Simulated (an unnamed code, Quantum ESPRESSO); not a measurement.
## AlP: vibrational entropy S against temperature, fitted and tested on a withheld row

The database entry behind the starting cell differs from later determinations by our own check (0.1 to 0.3 % short, probably kX units), so it need not match the best structure at ambient conditions.

System: AlP, 1 Al and 1 P in the cell, space group F-43m. Cell as run: a = 3.893, b = 3.893, c = 3.893 Å, angles 60.0, 60.0, 60.0°, 2 atoms.

Method: DFT PBE, scalar-relativistic, plane waves, GBRV ultrasoft pseudopotentials (Quantum ESPRESSO 7.5). Settings shared by all rows: cutoff 40 Ry, 8×8×8 k-mesh, fixed occupations, 4×4×4 q-mesh, acoustic sum rule “simple”, DOS mesh 14×14×14. These are harmonic frequencies at zero temperature: anharmonic shifts and linewidths and thermal expansion are left out. The unnamed code's log warns that force constants on this k mesh are to be taken as unconverged, an error that the frequencies of both programs share.

Harmonic thermodynamic functions per atom, summed over the density of states scaled to three modes an atom; melting is ignored.

Results; the value marked ? is withheld:

```
temperature (K)  vibrational entropy S (J/mol-atom/K)
              0                                  0.00
             50                                  1.02
            100                                  4.74
            200                                 13.59
            300                                 21.30
            400                                 27.52
            500                                     ?
            600                                 36.91
            700                                 40.60
            800                                 43.83
            900                                 46.69
           1000                                 49.27
```

**Question.** Choose a law, fit it, and give the withheld vibrational entropy S (temperature = 500 K).

**Law.** At high temperature the harmonic entropy is S = 3R [ln(T/θ₀) + 1] + b/T², with kθ₀ the geometric mean of ħω, so S − 3R ln T is a straight line in 1/T² (3R = 24.943 J/(mol K), T in K). Only rows from 300 K up are used. In symbols, S − 3R ln T = c0 + c1 (10⁴/T²), with vibrational entropy S in J/mol-atom/K.

**Fit.** Least squares on 7 rows: the means are 0.0371096 for 10⁴/T² and -122.469 for S − 3R ln T; the sums about the means are Sxx = 0.00829651 and Sxy = 0.169352. So c1 = Sxy/Sxx = 20.4125 and c0 = -122.469 − c1 × 0.0371096 = -123.226.

| temperature (K) | 10⁴/T² | S − 3R ln T | computed | fit | computed − fit |
| --- | --- | --- | --- | --- | --- |
| 300 | 0.11111 | -120.9717 | 21.30 | 21.314 | -0.014 |
| 400 | 0.0625 | -121.9275 | 27.52 | 27.497 | 0.023 |
| 600 | 0.027778 | -122.6512 | 36.91 | 36.902 | 0.008 |
| 700 | 0.020408 | -122.8062 | 40.60 | 40.597 | 0.003 |
| 800 | 0.015625 | -122.9069 | 43.83 | 43.830 | 0.000 |
| 900 | 0.012346 | -122.9849 | 46.69 | 46.701 | -0.011 |
| 1000 | 0.01 | -123.0329 | 49.27 | 49.281 | -0.011 |

The intercept is 3R (1 − ln θ₀), so θ₀ = exp(1 − c0/3R) = 380 K, or 264 cm⁻¹.

**Prediction.** At temperature = 500 K, 10⁴/T² = 0.04, the fit gives S − 3R ln T = -122.4095, so the law predicts 32.604 J/mol-atom/K. The computed value is 32.62 J/mol-atom/K, 0.016 above the prediction (under 0.1 % of it). The row lies between fitted rows, so this is an interpolation.

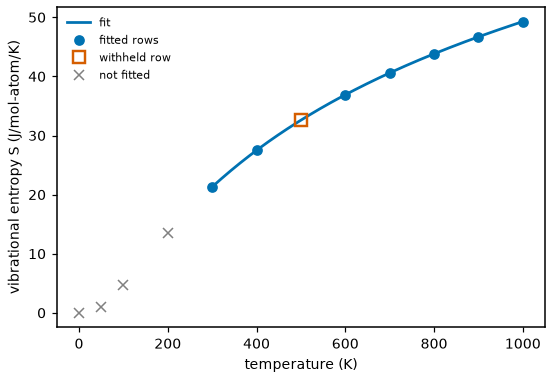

The rows, the fitted law and the withheld row.

Measured cost of this study's runs, whether or not they are used above (PBE, AlP, 2 atoms, k-mesh 8×8×8, cutoff 40 Ry), on shared hosts:

| program | run | q-mesh | hardware | wall time |
| --- | --- | --- | --- | --- |
| Quantum ESPRESSO's pw.x | SCF | – | 4 MPI ranks of Arm Neoverse V2 | 2.8 s |
| Quantum ESPRESSO's ph.x | phonons by linear response | 4×4×4 | 4 MPI ranks of Arm Neoverse V2 | 11 min |
| Quantum ESPRESSO's matdyn.x | phonon density of states | 4×4×4 | 1 thread of Arm Neoverse V2 | 3 s |

Each time is that of one step. Some steps read the files of earlier runs, which need not all be listed here.

[Host names and launcher messages were left out of these logs when they were recorded.]

[Logs are printed without paths, hosts, clocks, repeated set-up lines and the standing remarks that a program may print on its own settings, such as how far it seeks lower states.]

[Hosts, paths, dates, database ids (printed as entryN), source tags and the programs' standing remarks are cut or masked in the printed files.]
